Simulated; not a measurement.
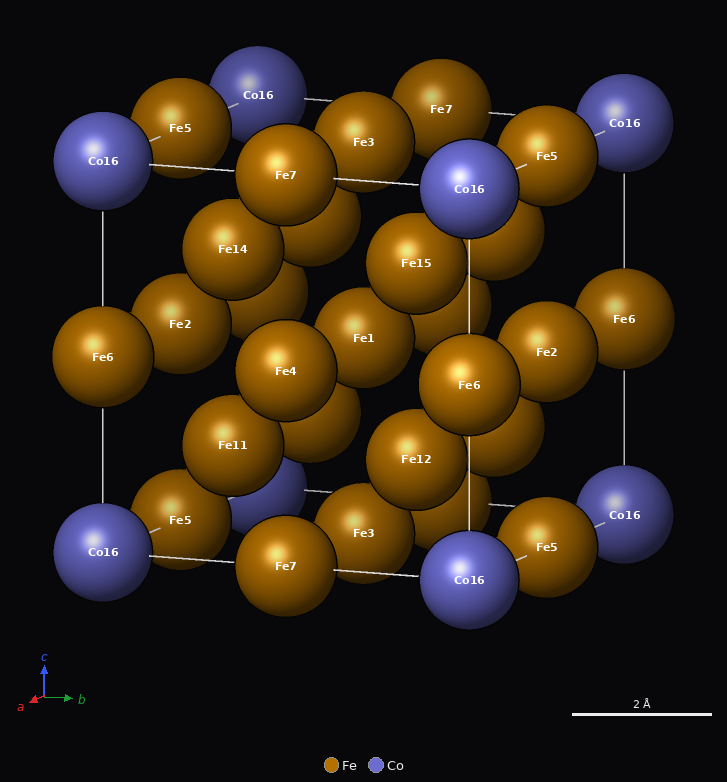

The structure (spheres-only view of the cell of the calculation, seen slightly off an axis; atoms are numbered from 1 in the order of the input).

# Run report: Fe15Co, single-point calculation (part 1 of 2)

The run: single-point calculation of Fe15Co (16 atoms in the cell). Method and program: DFT, PBE, plane waves, PAW, Ueff = -5 eV on Fe d, spin-polarised.

The structure derives from a Materials Project entry. Some settings of this run were made unusual or wrong on purpose. Figures and captions count atoms from 1; the log counts them from 0 in places.

## Input file
```yaml
crystal:
  lattice:
    - [5.72601186, 0.0, 0.0]
    - [0.0, 5.72601186, 0.0]
    - [0.0, 0.0, 5.72601186]
  atoms:
    - { symbol: Fe, position: [0.5, 0.5, 0.5], spin: 2.56 }
    - { symbol: Fe, position: [0.5, 0.0, 0.5], spin: 2.51 }
    - { symbol: Fe, position: [0.5, 0.5, 0.0], spin: 2.51 }
    - { symbol: Fe, position: [0.0, 0.5, 0.5], spin: 2.51 }
    - { symbol: Fe, position: [0.5, 0.0, 0.0], spin: 2.46 }
    - { symbol: Fe, position: [0.0, 0.0, 0.5], spin: 2.46 }
    - { symbol: Fe, position: [0.0, 0.5, 0.0], spin: 2.46 }
    - { symbol: Fe, position: [0.2493758024, 0.2493758024, 0.2493758024], spin: 2.59 }
    - { symbol: Fe, position: [0.2493758024, 0.7506241976, 0.2493758024], spin: 2.59 }
    - { symbol: Fe, position: [0.2493758024, 0.2493758024, 0.7506241976], spin: 2.59 }
    - { symbol: Fe, position: [0.7506241976, 0.2493758024, 0.2493758024], spin: 2.59 }
    - { symbol: Fe, position: [0.7506241976, 0.7506241976, 0.2493758024], spin: 2.59 }
    - { symbol: Fe, position: [0.2493758024, 0.7506241976, 0.7506241976], spin: 2.59 }
    - { symbol: Fe, position: [0.7506241976, 0.2493758024, 0.7506241976], spin: 2.59 }
    - { symbol: Fe, position: [0.7506241976, 0.7506241976, 0.7506241976], spin: 2.59 }
    - { symbol: Co, position: [0.0, 0.0, 0.0], spin: 1.96 }
basis:
  ecutwfc: 420
kpoints:
  mp_grid: { grid: [6, 6, 6] }
hamiltonian:
  xc: pbe
  hubbard: { sites: [{ species: Fe, l: d, u_eff: -5.0 }] }
scf:
  occupations: { method: gaussian, width: 0.1 }
  max_iter: 50
output:
  forces: true
  eigenvalues: true
  stress: true
magnetization:
  spin_polarized: true
```

Run on 4 threads of Intel Xeon @ 2.50GHz (Skylake/Cascade Lake), 189 GiB of memory available, shared host.

Launched with:
```bash
dft run input.yaml --threads 4 --pin off --max-ram 10240MiB --backend cpu --events-out ev --progress --plain --runs-dir out
```

## The program's output
```
Fe: projections on atomic orbitals take those of the free atom [Ne] 3s2 3p6 3d6 4s2, of charge +0.00 (hamiltonian.pseudopotentials.projection_atoms); the dataset's partial waves leave at most 1.1e-6 of an orbital's norm unspanned inside its sphere
Co: projections on atomic orbitals take those of the free atom [Ne] 3s2 3p6 3d7 4s2, of charge +0.00 (hamiltonian.pseudopotentials.projection_atoms); the dataset's partial waves leave at most 1.4e-6 of an orbital's norm unspanned inside its sphere
Engine: dft, x86_64-unknown-linux-gnu
Pseudopotentials: kind: paw
Pseudopotential: Fe, paw, valence charge 16, recommended cutoff 420 eV (normal), Fe.paw
Pseudopotential: Co, paw, valence charge 17, recommended cutoff 420 eV (normal), Co.paw
Functional definition: PBE
  parameter kappa = 0.804
  parameter beta = 0.06672455060314922
  exchange = pbe_x(kappa = kappa, mu = beta*pi^2/3)
  correlation = pbe_c(beta = beta)
Crystal: 16 atoms, lattice volume = 187.740 Å³
Basis set: ecut = 420 eV, 3743 PW (Γ), exchange–correlation on 80×80×80 points (8 copies of the dense FFT grid, shifted against one another)
Bands: 179, of which v1, the nominal top of the filled ones, is band 129 counted from 1 (128 counted from 0)
Symmetry: 48 space group operations
Space group: Pm-3m (ITA 221), of the structure as read, at distance tolerance 5.7e-5 Å
Magnetic group: BNS 221.92 (UNI 1594), of the structure as read, at distance tolerance 5.7e-5 Å
k-points: 20 of 216
Non-local potential: Fe, projectors of the file, l = 0: 3, l = 1: 2, l = 2: 3, l = 3: 1
Non-local potential: Co, projectors of the file, l = 0: 3, l = 1: 2, l = 2: 3, l = 3: 1
PAW form: soft (Blöchl's): semilocal exchange-correlation on the pseudo side does not see the compensation charge
PAW one-centre angular grid: Fe, 590 points (default); XC on 64 Gauss nodes
PAW one-centre angular grid: Co, 590 points (default); XC on 64 Gauss nodes
Initial density: superposition of atomic densities (chi_scale 0.1, normalization cell)
Starting moments: Σ|m| = 40.15 μB on 16 of 16 sites
Initial wavefunctions: pseudopotential atomic-orbital guess
Functional: x = pbe(κ = 0.804, μ = 0.2195149727645171), c = pbe(β = 0.06672455060314922)
SCF iter   1: F=—  HF=-72414.609162 eV  |F-HF|=—  |Δ(HF+E_count)|=         —  Δρ=3.79e-1 (↑3.79e-1 ↓2.72e-1)  dr2=2.82e1  dr2_m=1.79e2  M=-4.917 μB ∫|m|=6.626 μB  β_m=0.30  ethr=3.10e-3  ⟨swp⟩=4.6  Hψ=21295  notcnv=0  defer=193
preconditioner: auto → Kerker (q_TF=auto, 2.875 Å⁻¹)  [metal: Δε(μ)=0.002 eV  Ē_g=6.936 eV  σ=0.100 eV  W_gap=0.01  n_scr=80 (ndim 8)  ℏωp=30.8 eV  f_vac=0.000  D(μ)=55.26/eV (n_scr^D=1236)]
spin=Collinear: Kerker preconditioning applied to the charge; magnetization (m = ρ↑ − ρ↓) channel mixes plain (no charge-response kernel on spin).
SCF iter   2: F=—  HF=-72411.711894 eV  |F-HF|=—  |Δ(HF+E_count)|=    2.90e0  Δρ=2.59e-1 (↑2.47e-1 ↓2.59e-1)  dr2=1.54e2  dr2_m=7.40e1  M=-1.782 μB ∫|m|=4.746 μB  β_m=0.30  ethr=3.10e-3  ⟨swp⟩=2.9  Hψ=14662  notcnv=0  defer=1079
SCF iter   3: F=—  HF=-72410.008278 eV  |F-HF|=—  |Δ(HF+E_count)|=    1.70e0  Δρ=1.99e-1 (↑1.99e-1 ↓1.79e-1)  dr2=1.35e2  dr2_m=3.16e1  M=-0.897 μB ∫|m|=1.722 μB  β_m=0.30  ethr=3.10e-3  ⟨swp⟩=3.2  Hψ=15597  notcnv=1  defer=1070
SCF iter   4: F=—  HF=-72417.099685 eV  |F-HF|=—  |Δ(HF+E_count)|=    7.09e0  Δρ=2.23e-1 (↑2.23e-1 ↓2.15e-1)  dr2=3.34e2  dr2_m=1.42e1  M=-0.226 μB ∫|m|=1.011 μB  β_m=0.30  ethr=3.10e-3  ⟨swp⟩=2.6  Hψ=11683  notcnv=0  defer=1076
SCF iter   5: F=—  HF=-72407.039346 eV  |F-HF|=—  |Δ(HF+E_count)|=    1.01e1  Δρ=1.04e-1 (↑1.04e-1 ↓9.45e-2)  dr2=4.98e1  dr2_m=6.29e0  M=0.131 μB ∫|m|=1.031 μB  β_m=0.30  ethr=3.10e-3  ⟨swp⟩=2.9  Hψ=10665  notcnv=0  defer=1079
SCF iter   6: F=—  HF=-72405.815348 eV  |F-HF|=—  |Δ(HF+E_count)|=    1.22e0  Δρ=7.24e-2 (↑7.24e-2 ↓6.20e-2)  dr2=2.74e1  dr2_m=2.60e0  M=0.672 μB ∫|m|=1.074 μB  β_m=0.30  ethr=3.10e-3  ⟨swp⟩=2.1  Hψ=8617  notcnv=0  defer=1076
SCF iter   7: F=—  HF=-72405.535712 eV  |F-HF|=—  |Δ(HF+E_count)|=   2.80e-1  Δρ=5.64e-2 (↑5.64e-2 ↓4.93e-2)  dr2=1.77e1  dr2_m=1.43e0  M=0.552 μB ∫|m|=1.106 μB  β_m=0.30  ethr=3.10e-3  ⟨swp⟩=2.1  Hψ=6970  notcnv=0  defer=1079
SCF iter   8: F=—  HF=-72405.265455 eV  |F-HF|=—  |Δ(HF+E_count)|=   2.70e-1  Δρ=3.70e-2 (↑3.46e-2 ↓3.70e-2)  dr2=7.80e0  dr2_m=7.39e-1  M=1.608 μB ∫|m|=1.770 μB  β_m=0.30  ethr=3.10e-3  ⟨swp⟩=2.1  Hψ=6853  notcnv=0  defer=1082
SCF iter   9: F=—  HF=-72405.223692 eV  |F-HF|=—  |Δ(HF+E_count)|=   4.18e-2  Δρ=3.70e-2 (↑3.13e-2 ↓3.70e-2)  dr2=7.76e0  dr2_m=5.55e-1  M=1.096 μB ∫|m|=1.631 μB  β_m=0.30  ethr=3.04e-3  ⟨swp⟩=2.1  Hψ=7407  notcnv=0  defer=1076
SCF iter  10: F=—  HF=-72405.158909 eV  |F-HF|=—  |Δ(HF+E_count)|=   6.48e-2  Δρ=2.54e-2 (↑2.54e-2 ↓1.81e-2)  dr2=3.43e0  dr2_m=2.10e-1  M=1.579 μB ∫|m|=1.789 μB  β_m=0.30  ethr=3.02e-3  ⟨swp⟩=1.4  Hψ=6675  notcnv=0  defer=1073
Mixer restart at iter 10: flushing history
spin-set hold released at iteration 10 (site moments contracting): the magnetisation degrees of freedom join the quasi-Newton model from the next iteration; the mixer history was flushed
SCF iter  11: F=—  HF=-72407.537138 eV  |F-HF|=—  |Δ(HF+E_count)|=    2.38e0  Δρ=1.23e-1 (↑1.23e-1 ↓1.22e-1)  dr2=1.39e2  dr2_m=4.60e-1  M=1.355 μB ∫|m|=2.088 μB  β_m=0.07  ethr=1.33e-3  ⟨swp⟩=2.4  Hψ=9056  notcnv=0  defer=1082  recentre
SCF iter  12: F=—  HF=-72405.127698 eV  |F-HF|=—  |Δ(HF+E_count)|=    2.41e0  Δρ=1.99e-2 (↑1.99e-2 ↓1.68e-2)  dr2=1.83e0  dr2_m=2.50e-1  M=1.616 μB ∫|m|=1.846 μB  β_m=0.07  ethr=1.33e-3  ⟨swp⟩=2.1  Hψ=9031  notcnv=0  defer=1082
SCF iter  13: F=—  HF=-72405.118381 eV  |F-HF|=—  |Δ(HF+E_count)|=   9.32e-3  Δρ=1.70e-2 (↑1.70e-2 ↓1.17e-2)  dr2=9.22e-1  dr2_m=1.63e-1  M=1.433 μB ∫|m|=1.689 μB  β_m=0.04  ethr=7.11e-4  ⟨swp⟩=1.9  Hψ=6790  notcnv=0  defer=1083
SCF iter  14: F=—  HF=-72405.102805 eV  |F-HF|=—  |Δ(HF+E_count)|=   1.56e-2  Δρ=1.19e-2 (↑1.19e-2 ↓1.14e-2)  dr2=1.18e-1  dr2_m=2.10e-1  M=1.526 μB ∫|m|=1.808 μB  β_m=0.05  ethr=3.59e-4  ⟨swp⟩=1.0  Hψ=6074  notcnv=0  defer=1083
SCF iter  15: F=—  HF=-72405.108657 eV  |F-HF|=—  |Δ(HF+E_count)|=   5.85e-3  Δρ=1.20e-2 (↑1.07e-2 ↓1.20e-2)  dr2=1.11e-1  dr2_m=2.01e-1  M=1.574 μB ∫|m|=1.870 μB  β_m=0.05  ethr=4.59e-5  ⟨swp⟩=1.0  Hψ=6074  notcnv=0  defer=1083
SCF iter  16: F=—  HF=-72405.124623 eV  |F-HF|=—  |Δ(HF+E_count)|=   1.60e-2  Δρ=1.00e-2 (↑8.66e-3 ↓1.00e-2)  dr2=3.60e-2  dr2_m=1.42e-1  M=1.620 μB ∫|m|=1.945 μB  β_m=0.13  ethr=4.31e-5  ⟨swp⟩=1.5  Hψ=6717  notcnv=0  defer=1083
SCF iter  17: F=—  HF=-72405.161994 eV  |F-HF|=—  |Δ(HF+E_count)|=   3.74e-2  Δρ=7.07e-3 (↑7.07e-3 ↓6.21e-3)  dr2=1.06e-1  dr2_m=5.00e-2  M=1.744 μB ∫|m|=2.136 μB  β_m=0.20  ethr=1.40e-5  ⟨swp⟩=2.0  Hψ=11696  notcnv=0  defer=1083
SCF iter  18: F=—  HF=-72405.175575 eV  |F-HF|=—  |Δ(HF+E_count)|=   1.36e-2  Δρ=1.04e-2 (↑5.71e-3 ↓1.04e-2)  dr2=2.89e-1  dr2_m=5.83e-2  M=1.894 μB ∫|m|=2.299 μB  β_m=0.23  ethr=1.40e-5  ⟨swp⟩=1.6  Hψ=9504  notcnv=0  defer=1086
SCF iter  19: F=—  HF=-72405.168793 eV  |F-HF|=—  |Δ(HF+E_count)|=   6.78e-3  Δρ=5.81e-3 (↑3.07e-3 ↓5.81e-3)  dr2=5.14e-2  dr2_m=2.74e-2  M=1.795 μB ∫|m|=2.268 μB  β_m=0.27  ethr=1.40e-5  ⟨swp⟩=1.7  Hψ=6559  notcnv=0  defer=1086
SCF iter  20: F=—  HF=-72405.169269 eV  |F-HF|=—  |Δ(HF+E_count)|=   4.76e-4  Δρ=2.85e-3 (↑1.59e-3 ↓2.85e-3)  dr2=1.28e-2  dr2_m=6.64e-3  M=1.851 μB ∫|m|=2.315 μB  β_m=0.32  ethr=1.40e-5  ⟨swp⟩=1.5  Hψ=7055  notcnv=0  defer=1086
SCF iter  21: F=—  HF=-72405.169450 eV  |F-HF|=—  |Δ(HF+E_count)|=   1.81e-4  Δρ=1.07e-3 (↑9.71e-4 ↓1.07e-3)  dr2=4.60e-3  dr2_m=1.26e-4  M=1.827 μB ∫|m|=2.326 μB  β_m=0.31  ethr=4.96e-6  ⟨swp⟩=1.4  Hψ=7076  notcnv=0  defer=1086
SCF iter  22: F=—  HF=-72405.169183 eV  |F-HF|=—  |Δ(HF+E_count)|=   2.67e-4  Δρ=4.78e-4 (↑3.03e-4 ↓4.78e-4)  dr2=6.82e-4  dr2_m=1.01e-4  M=1.841 μB ∫|m|=2.333 μB  β_m=0.40  ethr=1.79e-6  ⟨swp⟩=1.1  Hψ=6192  notcnv=0  defer=1086
SCF iter  23: F=—  HF=-72405.169803 eV  |F-HF|=—  |Δ(HF+E_count)|=   6.20e-4  Δρ=2.24e-3 (↑2.14e-3 ↓2.24e-3)  dr2=4.20e-2  dr2_m=6.22e-5  M=1.847 μB ∫|m|=2.328 μB  β_m=0.24  ethr=2.66e-7  ⟨swp⟩=2.0  Hψ=10046  notcnv=0  defer=1086  recentre
SCF iter  24: F=—  HF=-72405.169203 eV  |F-HF|=—  |Δ(HF+E_count)|=   5.99e-4  Δρ=3.17e-4 (↑2.76e-4 ↓3.17e-4)  dr2=4.08e-4  dr2_m=1.75e-5  M=1.840 μB ∫|m|=2.329 μB  β_m=0.42  ethr=2.66e-7  ⟨swp⟩=2.0  Hψ=8669  notcnv=0  defer=1086
SCF iter  25: F=—  HF=-72405.169230 eV  |F-HF|=—  |Δ(HF+E_count)|=   2.66e-5  Δρ=5.91e-4 (↑5.69e-4 ↓5.91e-4)  dr2=2.58e-3  dr2_m=2.92e-5  M=1.849 μB ∫|m|=2.337 μB  β_m=0.33  ethr=1.59e-7  ⟨swp⟩=2.0  Hψ=10969  notcnv=0  defer=1086  recentre
SCF iter  26: F=—  HF=-72405.169248 eV  |F-HF|=—  |Δ(HF+E_count)|=   1.84e-5  Δρ=6.75e-4 (↑6.60e-4 ↓6.75e-4)  dr2=4.14e-3  dr2_m=3.73e-5  M=1.843 μB ∫|m|=2.334 μB  β_m=0.23  ethr=1.59e-7  ⟨swp⟩=2.0  Hψ=7448  notcnv=0  defer=1086
SCF iter  27: F=—  HF=-72405.169191 eV  |F-HF|=—  |Δ(HF+E_count)|=   5.78e-5  Δρ=2.00e-4 (↑1.52e-4 ↓2.00e-4)  dr2=2.67e-4  dr2_m=2.25e-6  M=1.847 μB ∫|m|=2.336 μB  β_m=0.26  ethr=1.59e-7  ⟨swp⟩=1.6  Hψ=6483  notcnv=0  defer=1086
SCF iter  28: F=—  HF=-72405.169191 eV  |F-HF|=—  |Δ(HF+E_count)|=   4.14e-7  Δρ=2.09e-4 (↑1.51e-4 ↓2.09e-4)  dr2=2.17e-4  dr2_m=8.85e-6  M=1.852 μB ∫|m|=2.339 μB  β_m=0.21  ethr=1.04e-7  ⟨swp⟩=1.1  Hψ=6079  notcnv=0  defer=1086
SCF iter  29: F=—  HF=-72405.169188 eV  |F-HF|=—  |Δ(HF+E_count)|=   2.70e-6  Δρ=1.25e-4 (↑1.05e-4 ↓1.25e-4)  dr2=1.14e-4  dr2_m=5.44e-7  M=1.849 μB ∫|m|=2.338 μB  β_m=0.18  ethr=8.45e-8  ⟨swp⟩=1.1  Hψ=6132  notcnv=0  defer=1086
SCF iter  30: F=—  HF=-72405.169189 eV  |F-HF|=—  |Δ(HF+E_count)|=   4.80e-7  Δρ=6.38e-5 (↑3.81e-5 ↓6.38e-5)  dr2=1.55e-5  dr2_m=1.28e-6  M=1.850 μB ∫|m|=2.339 μB  β_m=0.21  ethr=4.45e-8  ⟨swp⟩=1.0  Hψ=6074  notcnv=0  defer=1086
SCF iter  31: F=—  HF=-72405.169188 eV  |F-HF|=—  |Δ(HF+E_count)|=   3.70e-7  Δρ=2.46e-5 (↑2.27e-5 ↓2.46e-5)  dr2=4.96e-6  dr2_m=1.60e-7  M=1.850 μB ∫|m|=2.338 μB  β_m=0.32  ethr=6.02e-9  ⟨swp⟩=1.1  Hψ=6468  notcnv=0  defer=1085
SCF iter  32: F=—  HF=-72405.169188 eV  |F-HF|=—  |Δ(HF+E_count)|=   1.40e-7  Δρ=3.76e-5 (↑1.32e-5 ↓3.76e-5)  dr2=2.91e-6  dr2_m=4.98e-7  M=1.849 μB ∫|m|=2.338 μB  β_m=0.31  ethr=1.93e-9  ⟨swp⟩=1.0  Hψ=6074  notcnv=0  defer=1085
SCF iter  33: F=—  HF=-72405.169188 eV  |F-HF|=—  |Δ(HF+E_count)|=   2.83e-8  Δρ=2.26e-5 (↑2.26e-5 ↓2.17e-5)  dr2=3.67e-6  dr2_m=3.09e-8  M=1.850 μB ∫|m|=2.338 μB  β_m=0.27  ethr=1.13e-9  ⟨swp⟩=1.9  Hψ=7187  notcnv=0  defer=1085
SCF iter  34: F=—  HF=-72405.169188 eV  |F-HF|=—  |Δ(HF+E_count)|=   4.39e-8  Δρ=1.33e-5 (↑1.10e-5 ↓1.33e-5)  dr2=1.53e-6  dr2_m=1.56e-8  M=1.850 μB ∫|m|=2.338 μB  β_m=0.23  ethr=1.13e-9  ⟨swp⟩=1.0  Hψ=6074  notcnv=0  defer=1085
SCF iter  35: F=—  HF=-72405.169188 eV  |F-HF|=—  |Δ(HF+E_count)|=   2.23e-8  Δρ=1.09e-5 (↑1.09e-5 ↓1.08e-5)  dr2=9.13e-7  dr2_m=9.53e-9  M=1.850 μB ∫|m|=2.338 μB  β_m=0.23  ethr=5.94e-10  ⟨swp⟩=1.0  Hψ=6074  notcnv=0  defer=1085
SCF iter  36: F=—  HF=-72405.169188 eV  |F-HF|=—  |Δ(HF+E_count)|=   3.99e-9  Δρ=1.11e-5 (↑1.11e-5 ↓9.22e-6)  dr2=8.05e-7  dr2_m=1.32e-8  M=1.850 μB ∫|m|=2.338 μB  β_m=0.19  ethr=3.55e-10  ⟨swp⟩=1.0  Hψ=6074  notcnv=0  defer=1085
SCF iter  37: F=-72405.169188 eV  HF=-72405.169188 eV  |F-HF|=6.31e-8  |Δ(HF+E_count)|=   8.35e-9  Δρ=3.43e-6 (↑2.28e-6 ↓3.43e-6)  dr2=6.61e-8  dr2_m=4.24e-9  M=1.849 μB ∫|m|=2.338 μB  ethr=3.89e-11  ⟨swp⟩=7.7  Hψ=30458  notcnv=0
SCF 1 converged in 37 iterations: F = -72405.169188 eV  dr2 = 6.61e-8
  greatest PAW one-centre occupation: 1.001 electrons in one spin orbital (limit 2), on the Co atom at site 15 (counted from 0), in its partial waves of l = 1
```

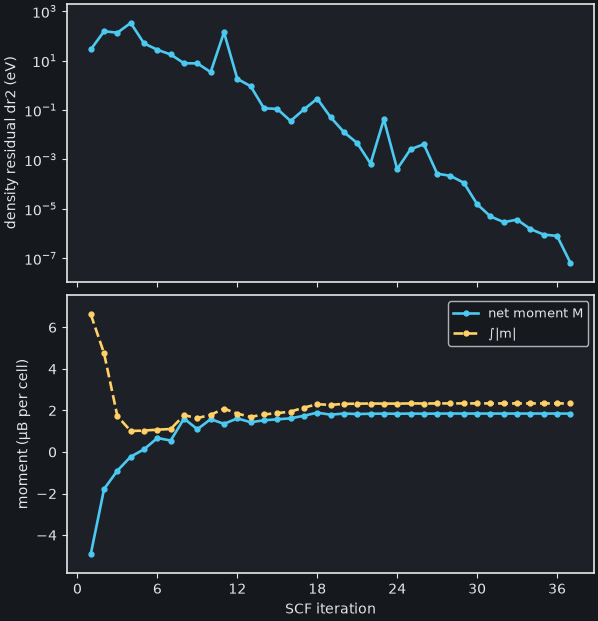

Convergence of the self-consistent field: density residual dr2 and magnetic moment against the SCF iteration. The residual falls unevenly and jumps up by a factor of two or more 7 times on the way down. The net moment goes from −4.9 to 1.8 μB per cell.

The run behind this (16 atoms in its input) took 2.7 min on 4 threads of Intel Xeon at 2.5 GHz (Skylake/Cascade Lake). The machine was shared, so the time is rough. The program was a development build.
